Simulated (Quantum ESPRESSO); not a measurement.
Consider K2Se (Fm-3m).

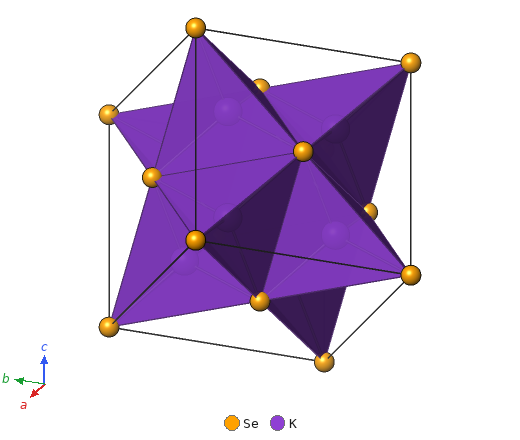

The structure (selenium orange, potassium purple). Some periodic images of atoms are drawn too.

```
CELL_PARAMETERS angstrom
0.00000 3.83800 3.83800
3.83800 0.00000 3.83800
3.83800 3.83800 0.00000
ATOMIC_POSITIONS crystal
Se 0.00000 0.00000 0.00000
K 0.75000 0.75000 0.75000
K 0.25000 0.25000 0.25000
```

Absorber: atom 2, with 4 Se at 3.32 Å (tetrahedral, site symmetry -43m). Method: Quantum ESPRESSO XSpectra, PBEsol, full core hole (charged cell), 3-atom cell with 5.4 Å between holes, 5×5×5 k points, dipole transitions, Lorentzian half width 0.37 eV up to 4 eV, rising linearly to 2.5 eV at 25 eV (counted from xe0, 1.0 eV below the zero used here).

Predict the near-edge structure at the K K edge.

Main maxima up to 30 eV above the zero (height): 4.6 eV (1.91), 10.4 eV (1.61) and 20.9 eV (1.10). A K edge sees empty p states on the absorber. The total-energy difference plus the lowest empty eigenvalue puts the zero at 3618.13 eV. One term is added: -19.86 eV, since the hole is spin-paired here and a spin-polarised one costs that much less in the free atom (computed apart). The photon energy is then 3598.27 eV. The tabulated edge of the element is 3608.4 eV. The functional and the charged cell's background leave an error in such absolute values: in the free atom PBEsol prices this hole 5.3 eV below PBE (computed apart), and PBE is itself good to a few eV.

The K K spectrum (energy from the lowest empty level; intensity scaled to a mean of 1 over the first 20 eV; the points at xe0, where the cut of filled states can leave a spike, are interpolated):

```tsv
E (eV)	intensity
-2.0	0.03
-0.5	0.06
1.0	0.25
2.5	0.58
4.0	1.44
5.5	1.27
7.0	0.76
8.5	0.88
10.0	1.55
11.5	1.35
13.0	1.06
14.5	0.97
16.0	0.95
17.5	1.00
19.0	1.04
20.5	1.10
22.0	1.08
23.5	1.04
25.0	1.04
26.5	1.05
28.0	1.02
29.5	1.00
31.0	0.97
```

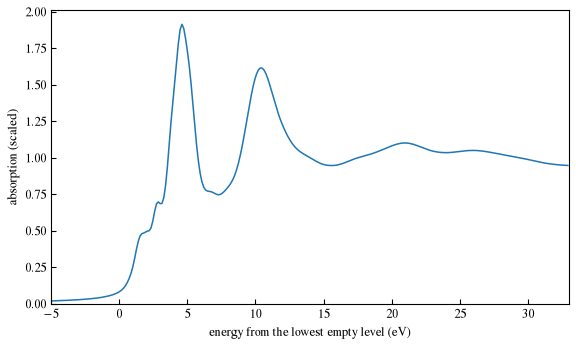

The K K edge.

The holes are only 5.4 Å apart, so the shape is probably not converged with cell size; no larger cell was run here. The structure is a published determination, not relaxed.

Wall times in the study that this comes from, which may hold more runs than are used here (PBEsol, K2Se, 3 atoms, cutoff 45 Ry), on shared hosts:

| program | run | k-mesh | core hole | hardware | wall time |
| --- | --- | --- | --- | --- | --- |
| Quantum ESPRESSO's pw.x | SCF | 6×6×6 | – | 4 MPI ranks of Arm Neoverse V1 | 12 s |
| Quantum ESPRESSO's pw.x | SCF | 4×4×4 | FCH | 4 MPI ranks of Arm Neoverse V1 | 10 s |
| Quantum ESPRESSO's xspectra.x | a stored spectrum broadened anew | 5×5×5 | FCH | 1 thread of Arm Neoverse V1 | 2 s |

Each time is that of one step. Some steps read the files of earlier runs, which need not all be listed here.

[Banner, clock and machine lines of the logs are left out without a mark of their own.]

[Logs are printed without paths, hosts, clocks, repeated set-up lines and the standing remarks that a program may print on its own settings, such as how far it seeks lower states.]

[Hosts, paths, dates, database ids (printed as entryN), source tags and the programs' standing remarks are cut or masked in the printed files.]

[Lists of maxima count a maximum above −3 eV only where it reaches 4 % of the highest in the window and stands out from its surroundings by 2 % of it (1.5 % where it reaches 55 %); shoulders and weaker maxima are passed over, and of the rest the first, up to two pre-edge ones and the few strongest are named.]

[This study's Quantum ESPRESSO runs used version 7.5.]
